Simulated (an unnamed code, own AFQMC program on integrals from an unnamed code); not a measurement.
# NH (singlet): quantum Monte Carlo beside coupled cluster at distance N1–H2 = 1.252 Å, cc-pVDZ

Aim: compute NH (singlet) with auxiliary-field quantum Monte Carlo on the same integrals as coupled cluster, and set the energies side by side.

Program: unnamed code, Gaussian basis, and an in-house AFQMC program on its integrals; all values are calculated. Level of theory: cc-pVDZ, frozen cores. These are calculated values, not measurements.

Plan: Full CI; PBE (unrestricted); r2SCAN (unrestricted); PBE0 (unrestricted); B3LYP (unrestricted); wB97M-V (unrestricted); B2PLYP (unrestricted); CCSD(T) on RHF; Full CI in the symmetry of the determinant; Full CI; CCSDT(Q) on RHF; CCSDTQ on RHF; Phaseless AFQMC, single-determinant trial on RHF; Free-projection AFQMC, CISD trial on RHF; Phaseless AFQMC, CISD trial on RHF; Phaseless AFQMC, single-determinant trial on RHF; UHF; CCSD(T) on UHF; Full CI; Full CI (triplet); CCSDT(Q) on UHF; CCSDTQ on UHF; Phaseless AFQMC, CISD trial on UHF; Phaseless AFQMC, single-determinant trial on UHF; Free-projection AFQMC, CISD trial on UHF; Phaseless AFQMC, CISD trial on UHF; Phaseless AFQMC, single-determinant trial on UHF.

6 further runs of the same task are left out: 1 for a known fault of the program, 5 that didn't finish.

### Step 1. The system

The geometry derives from a PBE0/def2-TZVP stationary point (not a proven minimum). One bond is set to the value named and the two fragments are kept rigid.

2 atoms, charge 0, spin multiplicity 1.

Atoms are counted from 1 here; the program's logs count them from 0.

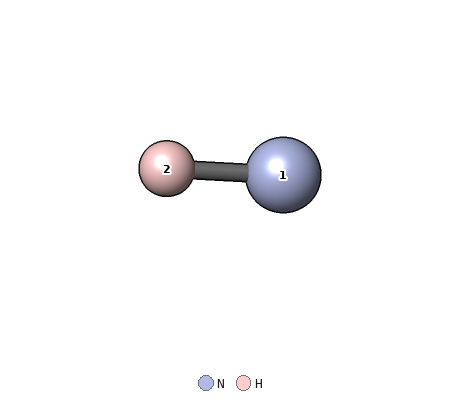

The structure; nitrogen light blue, hydrogen pink; atoms are numbered from 1 in the order of the file.

### Step 2. Full CI

in.yaml

```yaml
crystal:
  periodic: [false, false, false]
  atoms:
    - {symbol: N, position_ang: [0.000000, 0.000000, 0.000000]}
    - {symbol: H, position_ang: [0.000000, 0.000000, 1.252000]}
basis:
  gaussian: {orbitals: cc-pVDZ}
correlation: {method: fci, electrons: outside_noble_gas}
```

Run with:

```
> dft run in.yaml --threads 1 --pin off --events-out ev --progress --plain --max-ram 24576MiB --backend cuda --devices 0, --max-vram 18GiB
```

The program printed, shortened:

```text
Functional definition: HF
  name "HF"
  cite "Fock, Z. Phys. 61, 126 (1930) doi:10.1007/BF01340294"
  parent pbe
[...]
307 factors; integrals over basis functions are off by at most 1.2e-7 eV
[...]
mean field -1492.03388340 eV, -54.8312338782 hartree, gradient 7.0e-7 eV, S^2 0.000000; 2 other end points of the search recorded, 0 dependent functions left out; unrestricted orbitals would lower it
unrestricted determinant -1494.12152423 eV, -54.9079532636 hartree, S^2 1.0074
1 core orbitals not correlated: weight in the atoms' cores, before any rotation towards them, 1.000 or more for the frozen orbitals, at most 0.000 for the correlated occupied ones
reference -1492.03388340 eV, -54.8312338782 hartree; 3, 3 occupied and 15, 15 virtual orbitals, 307 factors
state -1496.80799012 eV, -55.0066790640 hartree
Total energy: -1496.80799012 eV, -55.0066790640 hartree
```

Wall time 8 s (1 × NVIDIA H100 80GB HBM3 with 1 thread of AMD EPYC 7R13 (Zen 3), shared host); peak host memory 1.5 GiB.

From the report: 166,400 determinants, symmetry A2.

### Step 3. PBE (unrestricted)

Changes to in.yaml since step 2:

```diff
@@ -7,2 +7,4 @@
   gaussian: {orbitals: cc-pVDZ}
-correlation: {method: fci, electrons: outside_noble_gas}
+magnetization: {spin_polarized: true, initial_magnetization: 0}
+hamiltonian: {xc: {name: PBE}}
+output: {orbitals: {seedname: orbitals}}
```

Run with:

```
> dft run in.yaml --threads 1 --pin off --events-out ev --progress --plain --max-ram 8192MiB --backend cpu
```

The program printed, shortened:

```text
Functional definition: PBE
  name "PBE"
  cite "Perdew, Burke & Ernzerhof, Phys. Rev. Lett. 77, 3865 (1996) doi:10.1103/PhysRevLett.77.3865"
  parent pbe
[...]
180 factors; integrals over basis functions are off by at most 1.4e-3 eV
[...]
mean field -1499.70525148 eV, -55.1131514551 hartree, gradient 1.9e-5 eV, S^2 1.002586; 4 other end points of the search recorded, 0 dependent functions left out
reference -1499.70526402 eV, -55.1131519161 hartree; 4, 4 occupied and 15, 15 virtual orbitals, 180 factors
Total energy: -1499.70526402 eV, -55.1131519161 hartree
```

Run time: 0.48 s. Hardware: 1 thread of AMD EPYC 7R13 (Zen 3), shared host; peak memory 1.5 GiB.

From the report: ⟨S²⟩ of the determinant 1.003 (pure singlet: 0.00). The determinant is far from a pure spin state, so its energy mixes those of several spin states (harmless only where they are near-degenerate, as at dissociation).

### Step 4. r2SCAN (unrestricted)

Changes to in.yaml since step 3:

```diff
@@ -8,3 +8,2 @@
 magnetization: {spin_polarized: true, initial_magnetization: 0}
-hamiltonian: {xc: {name: PBE}}
-output: {orbitals: {seedname: orbitals}}
+hamiltonian: {xc: {name: r2SCAN}}
```

Same command.

The program printed, shortened:

```text
Functional definition: r2SCAN
  name "r2SCAN"
  cite "Furness, Kaplan, Ning, Perdew & Sun, J. Phys. Chem. Lett. 11, 8208 (2020) doi:10.1021/acs.jpclett.0c02405"
  cite "Furness, Kaplan, Ning, Perdew & Sun, J. Phys. Chem. Lett. 11, 9248 (2020) doi:10.1021/acs.jpclett.0c03077"
  parent r2scan
[...]
180 factors; integrals over basis functions are off by at most 1.4e-3 eV
[...]
mean field -1500.87606655 eV, -55.1561781154 hartree, gradient 1.7e-5 eV, S^2 1.004846; 4 other end points of the search recorded, 0 dependent functions left out
reference -1500.87607091 eV, -55.1561782756 hartree; 4, 4 occupied and 15, 15 virtual orbitals, 180 factors
Total energy: -1500.87607091 eV, -55.1561782756 hartree
```

It took 1 s on 1 thread of AMD EPYC 7R13 (Zen 3), shared host; peak memory 1.5 GiB.

From the report: ⟨S²⟩ of the determinant 1.005 (pure singlet: 0.00). The determinant is far from a pure spin state, so its energy mixes those of several spin states (harmless only where they are near-degenerate, as at dissociation).

### Step 5. PBE0 (unrestricted)

Changes to in.yaml since step 4:

```diff
@@ -8,2 +8,3 @@
 magnetization: {spin_polarized: true, initial_magnetization: 0}
-hamiltonian: {xc: {name: r2SCAN}}
+hamiltonian: {xc: {name: PBE0}}
+output: {orbitals: {seedname: orbitals}}
```

The command is unchanged.

The program printed, shortened:

```text
Functional definition: PBE0
  name "PBE0"
  cite "Adamo & Barone, J. Chem. Phys. 110, 6158 (1999) doi:10.1063/1.478522"
  cite "Perdew, Burke & Ernzerhof, Phys. Rev. Lett. 77, 3865 (1996) doi:10.1103/PhysRevLett.77.3865"
  parent pbe
[...]
180 factors; integrals over basis functions are off by at most 1.4e-3 eV
[...]
mean field -1499.84740530 eV, -55.1183755118 hartree, gradient 1.5e-5 eV, S^2 1.003402; 4 other end points of the search recorded, 0 dependent functions left out
reference -1499.84741503 eV, -55.1183758692 hartree; 4, 4 occupied and 15, 15 virtual orbitals, 180 factors
Total energy: -1499.84741503 eV, -55.1183758692 hartree
```

It took 0.39 s on 1 thread of AMD EPYC 7R13 (Zen 3), shared host; peak memory 1.5 GiB.

From the report: ⟨S²⟩ of the determinant 1.003 (pure singlet: 0.00). The determinant is far from a pure spin state, so its energy mixes those of several spin states (harmless only where they are near-degenerate, as at dissociation).

### Step 6. B3LYP (unrestricted)

Changes to in.yaml since step 5:

```diff
@@ -8,3 +8,2 @@
 magnetization: {spin_polarized: true, initial_magnetization: 0}
-hamiltonian: {xc: {name: PBE0}}
-output: {orbitals: {seedname: orbitals}}
+hamiltonian: {xc: {name: B3LYP}}
```

The command is unchanged.

The program printed, shortened:

```text
Functional definition: B3LYP
  name "B3LYP"
  cite "Stephens, Devlin, Chabalowski & Frisch, J. Phys. Chem. 98, 11623 (1994) doi:10.1021/j100096a001"
  cite "Becke, Phys. Rev. A 38, 3098 (1988) doi:10.1103/PhysRevA.38.3098"
  cite "Lee, Yang & Parr, Phys. Rev. B 37, 785 (1988) doi:10.1103/PhysRevB.37.785"
  cite "Vosko, Wilk & Nusair, Can. J. Phys. 58, 1200 (1980) doi:10.1139/p80-159"
[...]
180 factors; integrals over basis functions are off by at most 1.4e-3 eV
[...]
mean field -1501.64911250 eV, -55.1845870301 hartree, gradient 1.3e-5 eV, S^2 1.002729; 3 other end points of the search recorded, 0 dependent functions left out
reference -1501.64921245 eV, -55.1845907031 hartree; 4, 4 occupied and 15, 15 virtual orbitals, 180 factors
Total energy: -1501.64921245 eV, -55.1845907031 hartree
```

Run time: 0.33 s. Hardware: 1 thread of AMD EPYC 7R13 (Zen 3), shared host; peak memory 1.5 GiB.

From the report: ⟨S²⟩ of the determinant 1.003 (pure singlet: 0.00). The determinant is far from a pure spin state, so its energy mixes those of several spin states (harmless only where they are near-degenerate, as at dissociation).

### Step 7. wB97M-V (unrestricted)

Changes to in.yaml since step 6:

```diff
@@ -8,2 +8,3 @@
 magnetization: {spin_polarized: true, initial_magnetization: 0}
-hamiltonian: {xc: {name: B3LYP}}
+hamiltonian: {xc: {name: wB97M-V}}
+output: {orbitals: {seedname: orbitals}}
```

The command is unchanged.

The program printed, shortened:

```text
Functional definition: wB97M-V
  name "wB97M-V"
  cite "Mardirossian & Head-Gordon, J. Chem. Phys. 144, 214110 (2016) doi:10.1063/1.4952647"
  cite "Becke, J. Chem. Phys. 107, 8554 (1997) doi:10.1063/1.475007"
  cite "Vydrov & Van Voorhis, J. Chem. Phys. 133, 244103 (2010) doi:10.1063/1.3521275"
  # Of w^i u^j: cxij and so on, Table III.
[...]
  gx(w, u) = 1 - cx + cx01*u + cx10*w
[...]
180 factors; integrals over basis functions are off by at most 1.4e-3 eV
50 factors; integrals over basis functions are off by at most 1.8e-5 eV
[...]
mean field -1500.71221664 eV, -55.1501567423 hartree, gradient 2.4e-5 eV, S^2 1.001569; 3 other end points of the search recorded, 0 dependent functions left out
reference -1500.71223342 eV, -55.1501573589 hartree; 4, 4 occupied and 15, 15 virtual orbitals, 180 factors
Total energy: -1500.71223342 eV, -55.1501573589 hartree
```

Wall time 0.87 s (1 thread of AMD EPYC 7R13 (Zen 3), shared host); peak memory 1.5 GiB.

From the report: ⟨S²⟩ of the determinant 1.002 (pure singlet: 0.00). The determinant is far from a pure spin state, so its energy mixes those of several spin states (harmless only where they are near-degenerate, as at dissociation).

### Step 8. B2PLYP (unrestricted)

Changes to in.yaml since step 7:

```diff
@@ -8,3 +8,3 @@
 magnetization: {spin_polarized: true, initial_magnetization: 0}
-hamiltonian: {xc: {name: wB97M-V}}
-output: {orbitals: {seedname: orbitals}}
+hamiltonian: {xc: {name: B2PLYP}}
+correlation: {electrons: outside_noble_gas}
```

Launched as before.

The program printed, shortened:

```text
Functional definition: B2PLYP
  name "B2PLYP"
  cite "Grimme, J. Chem. Phys. 124, 034108 (2006) doi:10.1063/1.2148954"
  cite "Becke, Phys. Rev. A 38, 3098 (1988) doi:10.1103/PhysRevA.38.3098"
  cite "Lee, Yang & Parr, Phys. Rev. B 37, 785 (1988) doi:10.1103/PhysRevB.37.785"
[...]
180 factors; integrals over basis functions are off by at most 1.4e-3 eV
[...]
mean field -1499.14170785 eV, -55.0924416089 hartree, gradient 1.4e-6 eV, S^2 1.004340; 4 other end points of the search recorded, 0 dependent functions left out
1 core orbitals not correlated: weight in the atoms' cores, before any rotation towards them, 1.000 or more for the frozen orbitals, at most 0.000 for the correlated occupied ones
reference -1499.14177271 eV, -55.0924439922 hartree; 3, 3 occupied and 15, 15 virtual orbitals, 180 factors
second order -3.63970128 eV of doubles, -0.00000000 eV of singles
Total energy: -1500.12449205 eV, -55.1285582621 hartree
```

Run time: 0.39 s. Hardware: 1 thread of AMD EPYC 7R13 (Zen 3), shared host; peak memory 1.5 GiB.

From the report: ⟨S²⟩ of the determinant 1.004 (pure singlet: 0.00). The determinant is far from a pure spin state, so its energy mixes those of several spin states (harmless only where they are near-degenerate, as at dissociation).

### Step 9. CCSD(T) on RHF

in.yaml

```yaml
crystal:
  periodic: [false, false, false]
  atoms:
    - {symbol: N, position_ang: [0.000000, 0.000000, 0.000000]}
    - {symbol: H, position_ang: [0.000000, 0.000000, 1.252000]}
basis:
  gaussian: {orbitals: cc-pVDZ}
magnetization: {spin_polarized: false}
correlation: {method: ccsd_t, electrons: outside_noble_gas, hamiltonian_folder: ham}
```

Run with:

```
> dft run in.yaml --threads 1 --pin off --events-out ev --progress --plain --max-ram 24576MiB --backend cuda --devices 0, --max-vram 18GiB
```

The program printed, shortened:

```text
Functional definition: HF
  name "HF"
  cite "Fock, Z. Phys. 61, 126 (1930) doi:10.1007/BF01340294"
  parent pbe
[...]
180 factors; integrals over basis functions are off by at most 1.4e-3 eV
[...]
mean field -1492.03388297 eV, -54.8312338623 hartree, gradient 7.0e-7 eV, S^2 0.000000; 2 other end points of the search recorded, 0 dependent functions left out; unrestricted orbitals would lower it
[...]
reference -1492.03388297 eV, -54.8312338623 hartree; 3, 3 occupied and 15, 15 virtual orbitals, 180 factors
second order -3.41510883 eV of doubles, -0.00000000 eV of singles
cycle   1  -3.92254185 eV  change   -5.1e-1 eV  update   5.4e-2
[...]
cycle  12  -4.34378080 eV  change   -6.1e-8 eV  update   2.5e-6
perturbative correction -0.20440583 eV, -0.0075117757 hartree
Total energy: -1496.58206961 eV, -54.9983766382 hartree
```

It took 7.5 s on 1 × NVIDIA H100 80GB HBM3 with 1 thread of AMD EPYC 7R13 (Zen 3), shared host; peak host memory 1.5 GiB.

From the report: correlation -4.5482 eV; T1 0.009; largest double amplitude 0.37.

This run also writes the integrals to the folder ham.

### Step 10. Full CI in the symmetry of the determinant

in.yaml

```yaml
crystal:
  periodic: [false, false, false]
  atoms:
    - {symbol: N, position_ang: [0.000000, 0.000000, 0.000000]}
    - {symbol: H, position_ang: [0.000000, 0.000000, 1.252000]}
basis:
  gaussian: {orbitals: cc-pVDZ, occupation: {up: {"A1": 3, "B1": 1}, down: {"A1": 3, "B1": 1}}}
correlation: {method: fci, electrons: outside_noble_gas}
```

Launched as before.

The program printed, shortened:

```text
Functional definition: HF
  name "HF"
  cite "Fock, Z. Phys. 61, 126 (1930) doi:10.1007/BF01340294"
  parent pbe
[...]
307 factors; integrals over basis functions are off by at most 1.2e-7 eV
[...]
mean field -1492.03388340 eV, -54.8312338782 hartree, gradient 2.4e-6 eV, S^2 0.000000; 0 other end points of the search recorded, 0 dependent functions left out; unrestricted orbitals would lower it
[...]
unrestricted determinant -1494.12152424 eV, -54.9079532640 hartree, S^2 1.0074
1 core orbitals not correlated: weight in the atoms' cores, before any rotation towards them, 1.000 or more for the frozen orbitals, at most 0.000 for the correlated occupied ones
reference -1492.03388340 eV, -54.8312338782 hartree; 3, 3 occupied and 15, 15 virtual orbitals, 307 factors
state -1496.80798951 eV, -55.0066790415 hartree
Total energy: -1496.80798951 eV, -55.0066790415 hartree
```

Run time: 7.5 s. Hardware: 1 × NVIDIA H100 80GB HBM3 with 1 thread of AMD EPYC 7R13 (Zen 3), shared host; peak host memory 1.5 GiB.

From the report: 166,656 determinants, symmetry A1.

### Step 11. Full CI

in.yaml

```yaml
hamiltonian:
  integrals:
    folder: ../ham
correlation: {method: fci}
```

The command is unchanged.

The program printed:

```text
Functional definition: HF
  name "HF"
  cite "Fock, Z. Phys. 61, 126 (1930) doi:10.1007/BF01340294"
  parent pbe
  exchange = exact_x
  correlation = 0
reference -1492.03388297 eV, -54.8312338623 hartree; 3, 3 occupied and 15, 15 virtual orbitals, 180 factors
state -1496.80799092 eV, -55.0066790935 hartree
Total energy: -1496.80799092 eV, -55.0066790935 hartree
```

It took 12 s on 1 × NVIDIA H100 80GB HBM3 with 1 thread of AMD EPYC 7R13 (Zen 3), shared host; peak host memory 1.5 GiB.

From the report: 166,400 determinants.

### Step 12. CCSDT(Q) on RHF

in.yaml

```yaml
crystal:
  periodic: [false, false, false]
  atoms:
    - {symbol: N, position_ang: [0.000000, 0.000000, 0.000000]}
    - {symbol: H, position_ang: [0.000000, 0.000000, 1.252000]}
basis:
  gaussian: {orbitals: cc-pVDZ}
magnetization: {spin_polarized: false}
correlation: {method: ccsdt_q, electrons: outside_noble_gas}
```

The command is unchanged.

The program printed, shortened:

```text
Functional definition: HF
  name "HF"
  cite "Fock, Z. Phys. 61, 126 (1930) doi:10.1007/BF01340294"
  parent pbe
[...]
307 factors; integrals over basis functions are off by at most 1.2e-7 eV
[...]
mean field -1492.03388340 eV, -54.8312338782 hartree, gradient 7.0e-7 eV, S^2 0.000000; 2 other end points of the search recorded, 0 dependent functions left out; unrestricted orbitals would lower it
[...]
unrestricted determinant -1494.12152423 eV, -54.9079532636 hartree, S^2 1.0074
[...]
reference -1492.03388340 eV, -54.8312338782 hartree; 3, 3 occupied and 15, 15 virtual orbitals, 307 factors
second order -3.41512066 eV of doubles, -0.00000000 eV of singles
cycle   1  -3.92254162 eV  change   -5.1e-1 eV  update   5.7e-2
[...]
cycle  23  -4.75979085 eV  change    1.2e-7 eV  update   5.5e-8
perturbative correction -0.01900520 eV, -0.0006984284 hartree
WARN: these amplitudes may be one of several solutions (largest doubles amplitude 0.96, level shift 0.00 eV)
Total energy: -1496.81267946 eV, -55.0068513941 hartree
```

Run time: 7.5 s. Hardware: 1 × NVIDIA H100 80GB HBM3 with 1 thread of AMD EPYC 7R13 (Zen 3), shared host; peak host memory 1.5 GiB.

From the report: correlation -4.7788 eV; T1 0.009; largest double amplitude 0.96. The report flags that the cluster equations may have other roots.

### Step 13. CCSDTQ on RHF

Changes to in.yaml since step 12:

```diff
@@ -8,2 +8,2 @@
 magnetization: {spin_polarized: false}
-correlation: {method: ccsdt_q, electrons: outside_noble_gas}
+correlation: {method: ccsdtq, electrons: outside_noble_gas}
```

Same command.

The program printed, shortened:

```text
Functional definition: HF
  name "HF"
  cite "Fock, Z. Phys. 61, 126 (1930) doi:10.1007/BF01340294"
  parent pbe
[...]
307 factors; integrals over basis functions are off by at most 1.2e-7 eV
[...]
mean field -1492.03388340 eV, -54.8312338782 hartree, gradient 7.0e-7 eV, S^2 0.000000; 2 other end points of the search recorded, 0 dependent functions left out; unrestricted orbitals would lower it
[...]
unrestricted determinant -1494.12152423 eV, -54.9079532636 hartree, S^2 1.0074
[...]
reference -1492.03388340 eV, -54.8312338782 hartree; 3, 3 occupied and 15, 15 virtual orbitals, 307 factors
second order -3.41512066 eV of doubles, -0.00000000 eV of singles
cycle   1  -3.92254199 eV  change   -5.1e-1 eV  update   5.7e-2
[...]
cycle  23  -4.77320188 eV  change    4.4e-7 eV  update   2.8e-7
WARN: these amplitudes may be one of several solutions (largest doubles amplitude 0.98, level shift 0.00 eV)
Total energy: -1496.80708528 eV, -55.0066458119 hartree
```

Wall time 8.5 s (1 × NVIDIA H100 80GB HBM3 with 1 thread of AMD EPYC 7R13 (Zen 3), shared host); peak host memory 1.5 GiB.

From the report: correlation -4.7732 eV; T1 0.009; largest double amplitude 0.98. The report flags that the cluster equations may have other roots.

### Step 14. Phaseless AFQMC, single-determinant trial on RHF

It reads the integrals that the CCSD(T) run on this determinant wrote.

Run with:

```
> afqmc ham --method phaseless --trial hf --walkers 4000 --populations 20 --least-time 40 --time-step 0.005 --steps-per-block 20 --equilibration-blocks 112 --max-blocks 4000 --target-error 0.0007499999999999999 --factor-cut 1e-05 --seed 2928 --taylor-order 6
```

The program printed:

```text
orbitals 18  electrons 3 3  factors 115 of 180
reference energy -54.83123386 Eh
CCSD correlation -0.15963111 Eh in 12 cycles, weight of the determinant in the CISD state 0.8276
energy of the start -54.831234 Eh
 block  time / (1/Eh)  mean weight  energy / Eh
     1     0.100  1.0008  -54.867488
     2     0.200  1.0009  -54.893898
     3     0.300  1.0013  -54.911694
     4     0.400  1.0011  -54.925487
     5     0.500  1.0009  -54.935385
     6     0.600  1.0007  -54.943346
     7     0.700  1.0003  -54.951350
     8     0.800  1.0007  -54.959513
     9     0.900  1.0007  -54.962946
    10     1.000  1.0004  -54.967495
    11     1.100  1.0001  -54.970276
    21     2.100  1.0000  -54.988231
    31     3.100  1.0001  -54.984864
    41     4.100  0.9998  -54.987865
    51     5.100  1.0003  -54.985492
    61     6.100  1.0001  -54.996882
    71     7.100  0.9998  -54.995503
    81     8.100  1.0001  -54.995221
    91     9.100  1.0001  -54.995177
   101    10.100  1.0000  -54.995334
   111    11.100  0.9999  -55.000747
   121    12.100  1.0001  -54.998484
   131    13.100  0.9999  -55.004586
   141    14.100  1.0000  -54.999714
   151    15.100  0.9999  -55.002575
   161    16.100  1.0002  -55.006558
   171    17.100  1.0003  -55.014213
   181    18.100  1.0000  -55.005336
   191    19.100  1.0002  -55.008532
   201    20.100  1.0000  -55.009324
   211    21.100  0.9999  -55.003395
   221    22.100  1.0003  -55.016163
   231    23.100  1.0002  -55.009201
   241    24.100  1.0000  -55.009591
   251    25.100  1.0001  -55.009693
   261    26.100  1.0001  -54.996980
   271    27.100  0.9998  -55.006610
   281    28.100  0.9997  -55.008607
   291    29.100  0.9997  -55.018429
   301    30.100  0.9998  -55.010525
   311    31.100  0.9998  -55.014656
   321    32.100  1.0005  -55.008229
   331    33.100  1.0001  -55.021544
   341    34.100  0.9997  -55.012453
   351    35.100  1.0001  -55.007258
   361    36.100  0.9997  -55.004652
   371    37.100  1.0002  -55.009554
   381    38.100  1.0002  -55.014752
   391    39.100  0.9996  -55.011253
   401    40.100  1.0001  -55.009645
error from the spread of 20 populations
energy -55.008855 +/- 0.000907 Eh
```

Energy -1496.8672 ± 0.0247 eV. Caveats: constraint bias not in the error.

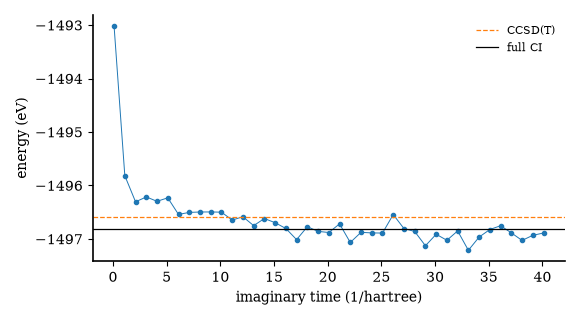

Block energies along the walk.

[end of part 1 of 3]
